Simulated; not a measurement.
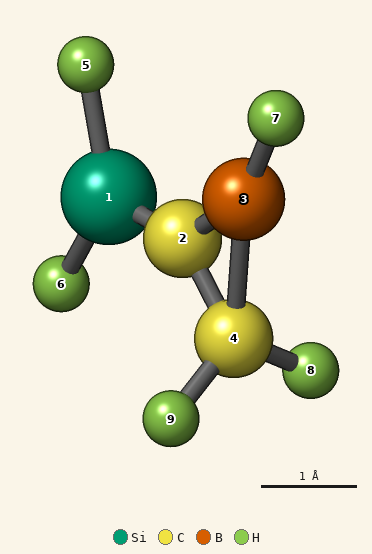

**Figure 1.** The starting structure (ball-and-stick view, seen at a tilt; atoms are numbered from 1 in the order of the input).

## C2H5BSi: geometry relaxation

- system: C2H5BSi
- method: RKS PBE-D4/def2-SVP

Figures and captions count atoms from 1; the log counts them from 0 in places.

The program's output
```
Functional definition: PBE
  name "PBE"
  cite "Perdew, Burke & Ernzerhof, Phys. Rev. Lett. 77, 3865 (1996) doi:10.1103/PhysRevLett.77.3865"
  parent pbe
  parameter kappa = 0.804
  parameter beta = 0.06672455060314922
  exchange = pbe_x(kappa = kappa, mu = beta*pi^2/3)
  correlation = pbe_c(beta = beta)
956 factors; their error is unknown
mean field evaluation 1: about -10650.7676 eV, gradient 1.0e2 eV
mean field evaluation 2: about -10493.2046 eV, gradient 2.1e2 eV
mean field evaluation 4: about -10675.1640 eV, gradient 2.1e1 eV
mean field evaluation 8: about -10676.4907 eV, gradient 2.3e-1 eV
mean field evaluation 16: about -10676.4324 eV, gradient 1.2e-4 eV
mean field -10676.43238076 eV, -392.3516532471 hartree, gradient 3.4e-5 eV, S^2 0.000000; 0 other end points of the search recorded, 0 dependent functions left out
the calculation of the forces begins
reference -10676.43241425 eV, -392.3516544778 hartree; 18, 18 occupied and 67, 67 virtual orbitals, 956 factors
relax step   1: F+E_penalty+E_count = -10676.61949225 eV  Δ(F+E_penalty+E_count) = +0.000e0 eV  max|allowed force component| = 4.982e1 eV/Å  Δτ_max = 0.0000 Å  (27 SCF iters, accepted)
these checks for a lower state are left out or cut short: starts, cluster_reference, orbital_swaps, neighbouring_geometries, increment
956 factors; their error is unknown
mean field -10688.54323106 eV, -392.7967187865 hartree, gradient 7.7e-6 eV, S^2 0.000000; 0 other end points of the search recorded, 0 dependent functions left out
the calculation of the forces begins
reference -10688.54326518 eV, -392.7967200405 hartree; 18, 18 occupied and 67, 67 virtual orbitals, 956 factors
relax step   2: F+E_penalty+E_count = -10688.73526959 eV  Δ(F+E_penalty+E_count) = -1.212e1 eV  max|allowed force component| = 1.590e1 eV/Å  Δτ_max = 0.1976 Å  (36 SCF iters, accepted)
these checks for a lower state are left out or cut short: starts, cluster_reference, orbital_swaps, neighbouring_geometries, increment
956 factors; their error is unknown
mean field evaluation 32: about -10692.0141 eV, gradient 1.2e-3 eV
mean field -10692.01408861 eV, -392.9242704491 hartree, gradient 1.3e-5 eV, S^2 0.000000; 0 other end points of the search recorded, 0 dependent functions left out
the calculation of the forces begins
reference -10692.01412355 eV, -392.9242717330 hartree; 18, 18 occupied and 67, 67 virtual orbitals, 956 factors
relax step   3: F+E_penalty+E_count = -10692.20370785 eV  Δ(F+E_penalty+E_count) = -3.468e0 eV  max|allowed force component| = 5.245e0 eV/Å  Δτ_max = 0.1949 Å  (36 SCF iters, accepted)
these checks for a lower state are left out or cut short: starts, cluster_reference, orbital_swaps, neighbouring_geometries, increment
956 factors; their error is unknown
mean field -10693.19082585 eV, -392.9675147449 hartree, gradient 1.5e-5 eV, S^2 0.000000; 0 other end points of the search recorded, 0 dependent functions left out
the calculation of the forces begins
reference -10693.19086163 eV, -392.9675160599 hartree; 18, 18 occupied and 67, 67 virtual orbitals, 956 factors
relax step   4: F+E_penalty+E_count = -10693.37423022 eV  Δ(F+E_penalty+E_count) = -1.171e0 eV  max|allowed force component| = 9.168e-1 eV/Å  Δτ_max = 0.1976 Å  (30 SCF iters, accepted)
these checks for a lower state are left out or cut short: starts, cluster_reference, orbital_swaps, neighbouring_geometries, increment
956 factors; their error is unknown
mean field -10693.48944293 eV, -392.9784887200 hartree, gradient 8.7e-6 eV, S^2 0.000000; 0 other end points of the search recorded, 0 dependent functions left out
the calculation of the forces begins
reference -10693.48947889 eV, -392.9784900416 hartree; 18, 18 occupied and 67, 67 virtual orbitals, 956 factors
relax step   5: F+E_penalty+E_count = -10693.66882196 eV  Δ(F+E_penalty+E_count) = -2.946e-1 eV  max|allowed force component| = 4.537e-1 eV/Å  Δτ_max = 0.1951 Å  (32 SCF iters, accepted)
these checks for a lower state are left out or cut short: starts, cluster_reference, orbital_swaps, neighbouring_geometries, increment
956 factors; their error is unknown
mean field -10693.51656036 eV, -392.9794852674 hartree, gradient 8.2e-6 eV, S^2 0.000000; 0 other end points of the search recorded, 0 dependent functions left out
the calculation of the forces begins
reference -10693.51659627 eV, -392.9794865872 hartree; 18, 18 occupied and 67, 67 virtual orbitals, 956 factors
relax step   6: F+E_penalty+E_count = -10693.69516276 eV  Δ(F+E_penalty+E_count) = -2.634e-2 eV  max|allowed force component| = 2.667e-1 eV/Å  Δτ_max = 0.0719 Å  (32 SCF iters, accepted)
these checks for a lower state are left out or cut short: starts, cluster_reference, orbital_swaps, neighbouring_geometries, increment
956 factors; their error is unknown
mean field -10693.52123276 eV, -392.9796569750 hartree, gradient 8.3e-6 eV, S^2 0.000000; 0 other end points of the search recorded, 0 dependent functions left out
the calculation of the forces begins
reference -10693.52126872 eV, -392.9796582963 hartree; 18, 18 occupied and 67, 67 virtual orbitals, 956 factors
relax step   7: F+E_penalty+E_count = -10693.69978752 eV  Δ(F+E_penalty+E_count) = -4.625e-3 eV  max|allowed force component| = 5.231e-2 eV/Å  Δτ_max = 0.0391 Å  (32 SCF iters, accepted)
these checks for a lower state are left out or cut short: starts, cluster_reference, orbital_swaps, neighbouring_geometries, increment
956 factors; their error is unknown
mean field evaluation 64: about -10693.5778 eV, gradient 3.6e-4 eV
mean field -10693.52147249 eV, -392.9796657848 hartree, gradient 8.3e-6 eV, S^2 0.000000; 0 other end points of the search recorded, 0 dependent functions left out
the calculation of the forces begins
reference -10693.52150845 eV, -392.9796671062 hartree; 18, 18 occupied and 67, 67 virtual orbitals, 956 factors
relax step   8: F+E_penalty+E_count = -10693.69998044 eV  Δ(F+E_penalty+E_count) = -1.929e-4 eV  max|allowed force component| = 2.353e-2 eV/Å  Δτ_max = 0.0043 Å  (34 SCF iters, accepted)
```

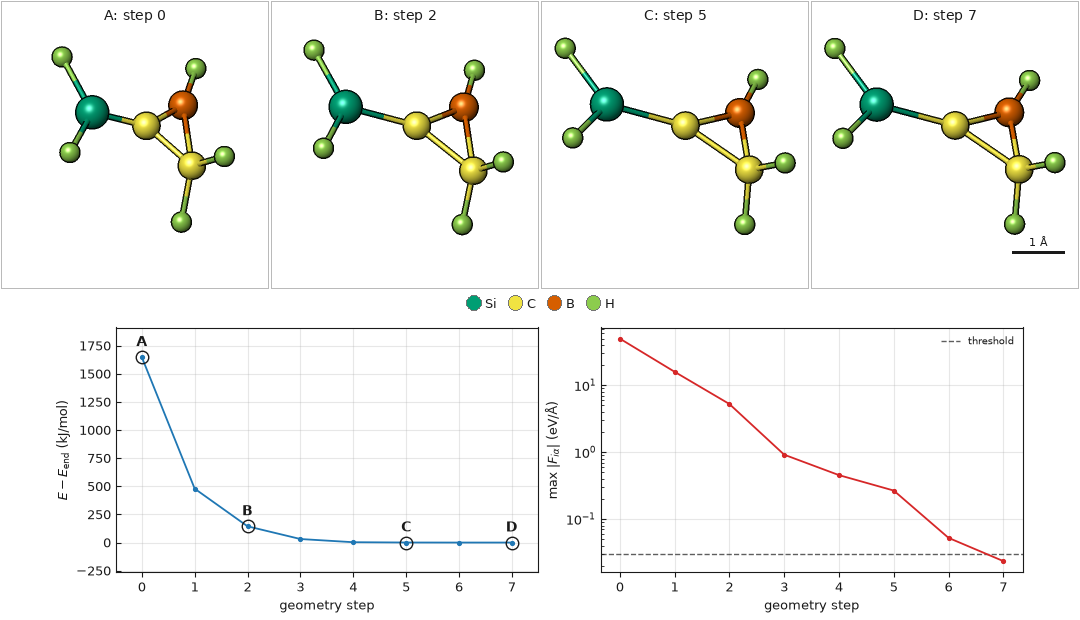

**Figure 2.** Frames of the relaxation (ball-and-stick view, seen at a tilt) above the curves, on which the letters mark them (the first geometry is step 0 here and step 1 in the log).

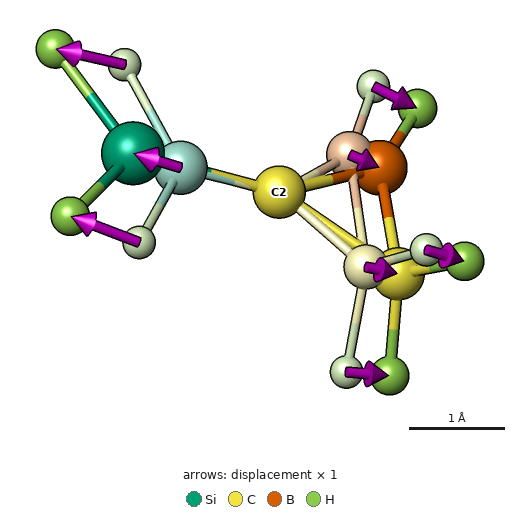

**Figure 3.** Start (faint) and end (solid) with the displacements as pink arrows, at true length (ball-and-stick view, seen at a tilt). The two geometries are laid on each other by the best rigid fit. The atom that moves furthest after the best rigid fit is H5 (0.82 Å). By element the largest moves are H 0.82 Å, Si 0.56 Å, C 0.38 Å, B 0.35 Å. Distances before and after: Si1–C2 1.188 → 1.718 Å, C2–C4 1.202 → 1.520 Å, C2–B3 1.246 → 1.490 Å, B3–C4 1.657 → 1.553 Å. Among the angles that change: B3–C2–C4 85.1° → 62.1°, H5–Si1–H6 133.7° → 113.5°, C2–B3–C4 46.3° → 59.9°. After 7 geometry steps the energy has fallen by 1648.0 kJ/mol. The largest force component goes from 50 to 0.024 eV/Å. (Atoms are counted from 1 in the order of the input.)

```
956 factors; their error is unknown
mean field -10693.52147249 eV, -392.9796657848 hartree, gradient 1.7e-5 eV, S^2 0.000000; 1 other end points of the search recorded, 0 dependent functions left out
the calculation of the forces begins
reference -10693.52150845 eV, -392.9796671062 hartree; 18, 18 occupied and 67, 67 virtual orbitals, 956 factors
Total energy: -10693.70001640 eV, -392.9862271526 hartree
Atom 0 at    -0.690908     1.366437    -0.959912 Å, force     0.001865    -0.004015     0.003248 eV/Å
Atom 1 at     0.021669     0.059460    -0.102992 Å, force    -0.018561     0.019992    -0.003485 eV/Å
Atom 2 at     1.094282    -0.972647    -0.027016 Å, force     0.022459    -0.023527     0.002672 eV/Å
Atom 3 at     0.028856    -0.871619     1.097903 Å, force    -0.003139     0.002543     0.000421 eV/Å
Atom 4 at    -0.113287     1.840553    -2.256750 Å, force    -0.002149     0.003662    -0.002206 eV/Å
Atom 5 at    -1.905117     2.136772    -0.528140 Å, force     0.000021    -0.001509     0.001746 eV/Å
Atom 6 at     2.070602    -1.493473    -0.501983 Å, force    -0.000372    -0.000149     0.001167 eV/Å
Atom 7 at    -0.786253    -1.620194     1.187102 Å, force    -0.001804    -0.000588    -0.003289 eV/Å
Atom 8 at     0.280158    -0.445291     2.091786 Å, force     0.001680     0.003591    -0.000273 eV/Å
Dipole moment:    -0.208251     0.250289    -0.079454 e Å
```

Trajectory as extended XYZ (Å, eV, eV/Å), 8 frames, from step=1 to step=8
```
9
Properties=species:S:1:pos:R:3:forces:R:3 step=1 energy=-10676.61949
Si   -0.4823    0.9467   -0.6606  -27.2383  49.8250 -32.5719
C     0.0311    0.0405   -0.0893   19.0707 -30.9976  17.7473
B     1.0071   -0.7165   -0.2568    9.9398  -9.2837   0.3376
C    -0.1456   -0.5803    0.9252   -0.8933 -11.6280  16.1561
H     0.2495    1.2179   -1.8764   -0.1442   1.4162  -1.6684
H    -1.6631    1.5412   -0.0400   -1.2101   1.2333  -0.1737
H     1.9734   -1.1226   -0.8688   -0.3303   0.1020   0.2576
H    -1.0539   -1.2902    0.9508    1.1531   0.4928   0.5941
H     0.0839   -0.0368    1.9159   -0.3475  -1.1600  -0.6787
9
Properties=species:S:1:pos:R:3:forces:R:3 step=2 energy=-10688.73527
Si   -0.5488    1.0913   -0.7700   -8.5527  15.8998 -10.5592
C     0.0513    0.0182   -0.0843    4.2213  -7.4348   4.6701
B     1.0850   -0.8145   -0.2214    3.5681  -4.4368   1.5547
C    -0.1200   -0.6835    1.0291    0.8399  -4.7872   5.2290
H     0.1985    1.3613   -2.0025   -0.3088   0.9978  -0.9310
H    -1.7464    1.6794   -0.1213   -0.5739   0.8452  -0.4204
H     2.0228   -1.1825   -0.8494    0.2980  -0.2944   0.0314
H    -1.0237   -1.3434    1.0413    0.5217  -0.1002   0.4397
H     0.0812   -0.1263    1.9784   -0.0136  -0.6894  -0.0142
9
Properties=species:S:1:pos:R:3:forces:R:3 step=3 energy=-10692.20371
Si   -0.6092    1.2166   -0.8615   -2.8054   5.2452  -3.5024
C     0.0401    0.0320   -0.0892    1.7749  -2.8486   1.6038
B     1.1225   -0.8995   -0.1553   -0.3493  -1.0416   1.7638
C    -0.0831   -0.7618    1.0872    1.5460  -1.6911   0.3742
H     0.1297    1.5077   -2.1112   -0.3800   0.7173  -0.4830
H    -1.8158    1.8155   -0.2162   -0.2640   0.6362  -0.5146
H     2.0634   -1.2683   -0.7858    0.2849  -0.3309   0.0941
H    -0.9671   -1.4197    1.1052    0.0749  -0.3673   0.3136
H     0.1195   -0.2226    2.0268    0.1181  -0.3191   0.3505
9
Properties=species:S:1:pos:R:3:forces:R:3 step=4 energy=-10693.37423
Si   -0.6533    1.3099   -0.9307   -0.5471   0.9168  -0.5454
C     0.0299    0.0433   -0.0920    0.4061  -0.5163   0.1910
B     1.1087   -0.9570   -0.0645   -0.5534  -0.0823   0.7592
C    -0.0218   -0.8312    1.1050    0.9125  -0.4028  -0.5530
H     0.0400    1.6588   -2.2016   -0.3097   0.4287  -0.1913
H    -1.8682    1.9593   -0.3409   -0.0711   0.3963  -0.4307
H     2.0655   -1.3497   -0.6824    0.0480  -0.2445   0.2609
H    -0.8900   -1.5113    1.1459    0.0288  -0.2797   0.2303
H     0.1892   -0.3222    2.0613    0.0860  -0.2163   0.2790
9
Properties=species:S:1:pos:R:3:forces:R:3 step=5 energy=-10693.66882
Si   -0.6793    1.3573   -0.9617   -0.0070  -0.0940   0.1301
C     0.0217    0.0543   -0.0967    0.0146   0.0312  -0.0573
B     1.0889   -0.9827   -0.0078    0.2545   0.1182  -0.4537
C     0.0214   -0.8687    1.1028   -0.1650  -0.0087   0.2056
H    -0.0609    1.7909   -2.2540   -0.1274   0.1145   0.0016
H    -1.8990    2.0936   -0.4790    0.0553   0.0873  -0.1785
H     2.0614   -1.4306   -0.5725   -0.0832  -0.1099   0.2407
H    -0.8134   -1.5980    1.1796    0.0668  -0.0278   0.0877
H     0.2591   -0.4161    2.0893   -0.0086  -0.1108   0.0239
9
Properties=species:S:1:pos:R:3:forces:R:3 step=6 energy=-10693.69516
Si   -0.6845    1.3604   -0.9596   -0.0657   0.0918  -0.0419
C     0.0211    0.0567   -0.0991    0.0149  -0.0707   0.0745
B     1.0908   -0.9809   -0.0124    0.1351   0.0827  -0.2667
C     0.0246   -0.8718    1.1031   -0.0611  -0.0650   0.1564
H    -0.1069    1.8349   -2.2571    0.0057  -0.0108   0.0074
H    -1.8994    2.1377   -0.5358    0.0219  -0.0212   0.0017
H     2.0669   -1.4662   -0.5328   -0.0599  -0.0428   0.1262
H    -0.7899   -1.6236    1.1941    0.0295   0.0455  -0.0076
H     0.2774   -0.4474    2.0995   -0.0203  -0.0095  -0.0499
9
Properties=species:S:1:pos:R:3:forces:R:3 step=7 energy=-10693.69979
Si   -0.6913    1.3658   -0.9586   -0.0087   0.0162  -0.0109
C     0.0185    0.0600   -0.1001    0.0523  -0.0325  -0.0196
B     1.0942   -0.9724   -0.0274   -0.0347   0.0322  -0.0006
C     0.0305   -0.8730    1.0977   -0.0286   0.0100   0.0206
H    -0.1115    1.8376   -2.2550    0.0001   0.0043  -0.0057
H    -1.9049    2.1381   -0.5302   -0.0064   0.0025   0.0043
H     2.0695   -1.4915   -0.5031    0.0242  -0.0120  -0.0130
H    -0.7858   -1.6199    1.1859   -0.0040  -0.0156   0.0083
H     0.2807   -0.4447    2.0907    0.0057  -0.0050   0.0165
9
Properties=species:S:1:pos:R:3:forces:R:3 step=8 energy=-10693.69998
Si   -0.6909    1.3664   -0.9599    0.0019  -0.0040   0.0032
C     0.0217    0.0595   -0.1030   -0.0186   0.0200  -0.0035
B     1.0943   -0.9726   -0.0270    0.0225  -0.0235   0.0027
C     0.0289   -0.8716    1.0979   -0.0031   0.0025   0.0004
H    -0.1133    1.8406   -2.2567   -0.0021   0.0037  -0.0022
H    -1.9051    2.1368   -0.5281    0.0000  -0.0015   0.0017
H     2.0706   -1.4935   -0.5020   -0.0004  -0.0001   0.0012
H    -0.7863   -1.6202    1.1871   -0.0018  -0.0006  -0.0033
H     0.2802   -0.4453    2.0918    0.0017   0.0036  -0.0003
```

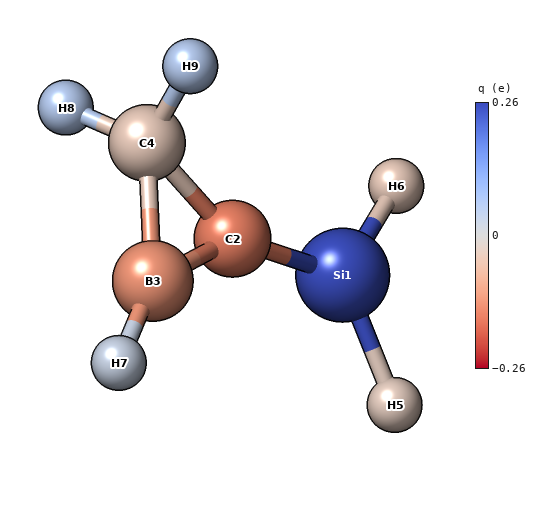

**Figure 4.** Mulliken charges, as the colour of each atom (ball-and-stick view, seen at a tilt; atoms are numbered from 1 in the order of the input). By element: Si +0.25, C −0.15 to −0.04, B −0.13 and H −0.04 to +0.06 e.

The run was set up as follows.

Input
```yaml
crystal:
  periodic: [false, false, false]
  atoms:
    - {symbol: Si, position_ang: [-0.482275, 0.946741, -0.660566]}
    - {symbol: C, position_ang: [0.031120, 0.040493, -0.089349]}
    - {symbol: B, position_ang: [1.007061, -0.716456, -0.256802]}
    - {symbol: C, position_ang: [-0.145616, -0.580286, 0.925167]}
    - {symbol: H, position_ang: [0.249532, 1.217933, -1.876423]}
    - {symbol: H, position_ang: [-1.663146, 1.541183, -0.039988]}
    - {symbol: H, position_ang: [1.973358, -1.122599, -0.868798]}
    - {symbol: H, position_ang: [-1.053903, -1.290183, 0.950812]}
    - {symbol: H, position_ang: [0.083870, -0.036827, 1.915946]}
basis:
  gaussian: {orbitals: def2-SVP}
hamiltonian: {xc: pbe, dispersion: d4}
relax: {f_tol: 0.03, max_steps: 250}
```

Run as:
```bash
dft run in.yaml --threads 2 --pin off --events-out ev --progress --plain --max-ram 4352MiB
```

Summary

```csv
quantity,value
outcome,converged
total energy,−10693.7000 eV
mean-field energy,−10693.5215 eV
dispersion energy,−0.1785 eV
SCF solution under orbital rotations,stable
largest force (length of the vector) at the end,0.033 eV/Å
dipole moment,1.61 D
hardware,"2 threads of Arm Neoverse V1, 23 GiB of memory available, shared host"
wall time,14 s (CPU time 26 s)
peak memory,0.12 GiB
```
